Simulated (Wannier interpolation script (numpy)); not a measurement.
# Anomalous Hall conductivity of FePt by two programs

Tetraferroplatinum (FePt) in the tetragonal space group P4/mmm; a = 2.724 Å and c = 3.720 Å. The same cell went through two programs with PBEsol and spin–orbit coupling: the unnamed code with norm-conserving potentials and a cutoff of 980 eV, Quantum ESPRESSO with norm-conserving potentials and 1048 eV. Both sets of Wannier functions (5 × 5 × 4 k-points) were summed by one script, so the plot compares the states and their Wannier functions, not the sum. Counted along the magnetisation, which points along the c axis, with Fermi occupations at 300 K.

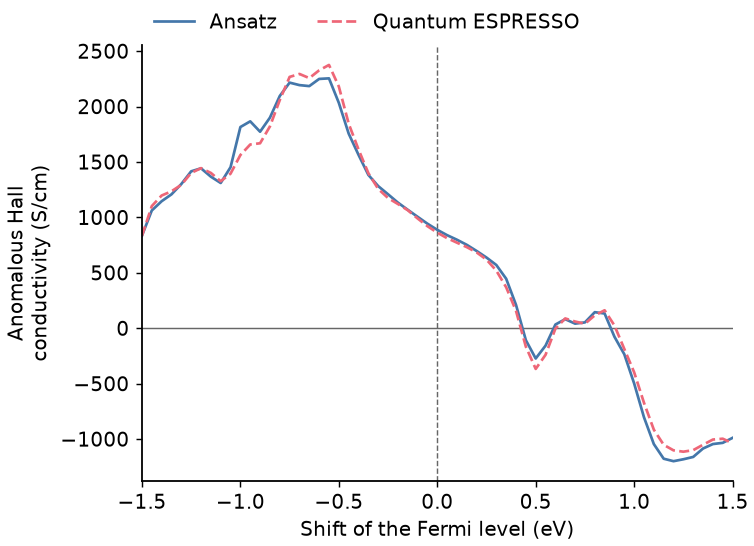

At the Fermi level the anomalous Hall conductivity is 888 with the unnamed code and 863 S/cm with Quantum ESPRESSO. Over the range shown the curves lie at most 253 S/cm apart, at −1.00 eV, or 11 % of the largest value. Impurity scattering (skew scattering, side jump) isn't included.

Values given without a source come from calculations.

Wall times in the study that this comes from, which may hold more runs than are used here (PBEsol, spin-orbit, FePt, 2 atoms), on shared hosts:

| program | run | k-mesh | cutoff | hardware | wall time |
| --- | --- | --- | --- | --- | --- |
| Wannier interpolation script | sums over meshes up to 110×110×88 | 5×5×4 | 980 eV | 4 threads of Arm Neoverse N1 | 5 min |
| Quantum ESPRESSO's pw.x | SCF | 8×8×6 | 1047.6 eV | 4 MPI ranks of Arm Neoverse N1 | 2.1 min |
| Quantum ESPRESSO's pw.x | states at fixed density | 5×5×4 | 1047.6 eV | 4 MPI ranks of Arm Neoverse N1 | 4.1 min |
| Wannier interpolation script | sums over meshes up to 110×110×88 | 5×5×4 | 1047.6 eV | 4 threads of Arm Neoverse N1 | 4.3 min |

Each time is that of one step. Some steps read the files of earlier runs, which need not all be listed here.
